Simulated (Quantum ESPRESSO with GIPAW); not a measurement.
# Parts of the ¹³C shielding in CH₂Cl

CH₂Cl (space group Pnma, No. 62). Shieldings were computed by the GIPAW method with PBEsol in Quantum ESPRESSO, after the atoms had been relaxed in the given cell. The method adds up four parts: the currents of the core electrons, of the valence electrons as smooth waves, and two corrections for what these waves miss close to the nucleus, one diamagnetic and one paramagnetic.

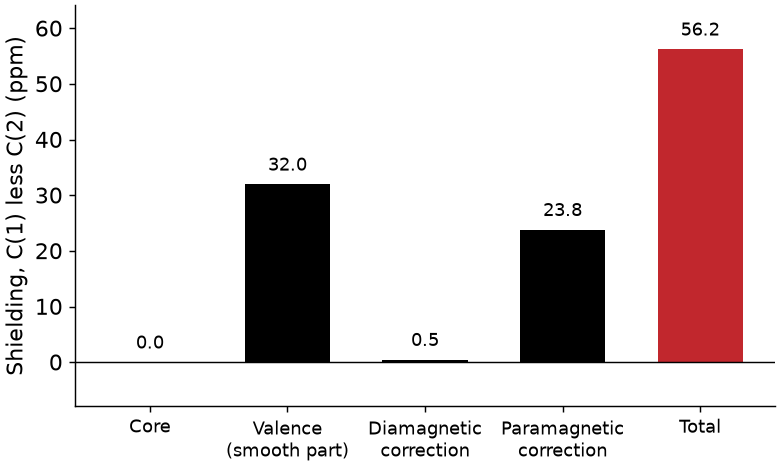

| site | neighbours | core | valence | diamagnetic corr. | paramagnetic corr. | shielding (ppm) |
| --- | --- | --- | --- | --- | --- | --- |
| C(2) | two Cl, one C and one H at 1.10 to 1.79 Å | 200.0 | −39.6 | 4.3 | −87.3 | 77.4 |
| C(1) | one C and three H at 1.10 to 1.50 Å | 200.0 | −7.7 | 4.8 | −63.5 | 133.6 |

C(1) is shielded by 56.2 ppm more than C(2). The largest parts of the difference are 32.0 ppm from the smooth valence part and 23.8 ppm from the paramagnetic correction. The core, though it shields strongly, is taken from the free atom and drops out of the difference.

Measured cost of this study's runs, whether or not they are used above (PBEsol, H2CCl, 32 atoms, k-mesh 2×2×3, cutoff 55 Ry), all on 4 MPI ranks of Arm Neoverse V1, shared host:

| program | run | wall time |
| --- | --- | --- |
| Quantum ESPRESSO's pw.x | SCF | 90 s |
| Quantum ESPRESSO's gipaw.x | NMR shieldings | 6.8 min |

Each time is that of one step. Some steps read the files of earlier runs, which need not all be listed here.

[This study's Quantum ESPRESSO runs used a patched development version (8.0dev).]
